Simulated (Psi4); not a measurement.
**HCl (SMILES Cl): B3LYP/6-31G(d) (Cartesian functions)**

Wanted: a single-point energy of HCl. The job is set up through an ASE script.

Program for the calculation: Psi4 1.11.

**Experimental background.**

NIST CCCBDB quotes, for the gas: dipole moment 1.08 D.

The runs below are set against these values where they give the same quantity.

### Step 1. Starting point

The species is HCl (2 atoms), meant as a singlet with charge 0. As SMILES, `Cl`. Geometry: relaxed at PBE0-D4/def2-TZVP.

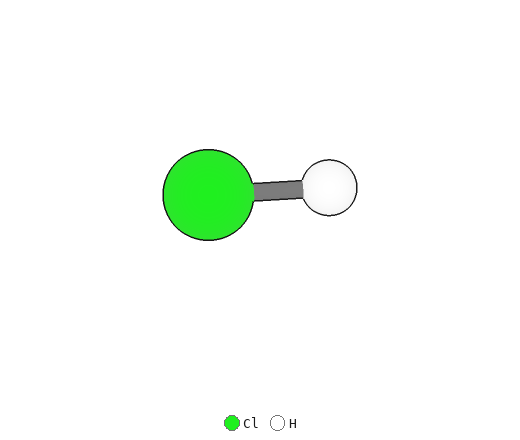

The structure, seen from a chosen angle (chlorine green, hydrogen white).

### Step 2. The energy at B3LYP/6-31G(d) (Cartesian functions)

Input file clh.xyz:

```xyz
2
ClH
Cl     0.546000    -0.178500     0.280800
H     -0.546000     0.178500    -0.280800
```

Input file run_ase.py:

```python
import numpy as np
from ase.calculators.psi4 import Psi4
from ase.io import read

mol = read('clh.xyz')
calc = Psi4(atoms=mol, method='b3lyp', basis='6-31G*', memory='1600MB', num_threads=1, charge=0, multiplicity=1, label='calc')
calc.psi4.set_options({'puream': False, 'e_convergence': 1e-09, 'd_convergence': 1e-08, 'scf_type': 'pk', 'dft_radial_points': 99, 'dft_spherical_points': 590})
mol.calc = calc

print(f'energy: {mol.get_potential_energy():.6f} eV')
```

Command:

```sh
python run_ase.py
```

calc.dat:

```text
[...]
  Running in c1 symmetry.
[...]
  Nuclear repulsion =    7.034776949773978
[...]
  Multiplicity = 1
[...]
  Nalpha       = 9
  Nbeta        = 9
[...]
    Number of basis functions: 21
[...]
   @RKS iter   1:  -460.77097421472928   -5.82326e-02   9.67280e-03 DIIS/ADIIS
[...]
   @RKS iter   8:  -460.79562908816854    2.27374e-13   1.14205e-09 DIIS
[...]
    Orbital Energies [Eh]
    ---------------------
    Doubly Occupied:
       1A   -101.555310     2A     -9.473468     3A     -7.237672
       4A     -7.227173     5A     -7.227173     6A     -0.850906
       7A     -0.477580     8A     -0.331680     9A     -0.331680
[...]
  @RKS Final Energy:  -460.79562908816854
   => Energetics <=
    Nuclear Repulsion Energy =              7.0347769497739776
    One-Electron Energy =                -649.8662610899413039
    Two-Electron Energy =                 205.0702525276134907
    DFT Exchange-Correlation Energy =     -23.0343974756147496
    Empirical Dispersion Energy =           0.0000000000000000
    VV10 Nonlocal Energy =                  0.0000000000000000
    Total Energy =                       -460.7956290881685391
[...]
 Multipole Moments:
 ------------------------------------------------------------------------------------
     Multipole            Electronic (a.u.)      Nuclear  (a.u.)        Total (a.u.)
 ------------------------------------------------------------------------------------
 L = 1.  Multiply by 2.5417464519 to convert [e a0] to [Debye]
 Dipole X            :          0.5315373           -1.0230426           -0.4915053
 Dipole Y            :         -0.1737718            0.3344562            0.1606844
 Dipole Z            :          0.2733620           -0.5261362           -0.2527741
 Magnitude           :                                                    0.5755794
[...]
```

The script printed:

```text
energy: -12538.887741 eV
```

It took 1.5 s on 1 thread of AMD EPYC 9R45 (Zen 5), shared host; peak memory 0.28 GiB.

### Step 3. Results

At B3LYP/6-31G* (Cartesian functions):

| quantity | value |
| --- | --- |
| total energy | -460.79563 Eh |
| dipole moment | 1.46 D |
| HOMO energy | -9.03 eV |
| LUMO energy | 0.38 eV |
| HOMO–LUMO gap | 9.40 eV |

In words: Experiment gives 1.08 D for the dipole moment (NIST CCCBDB), so the computed value is 0.38 D (35 %) too high.
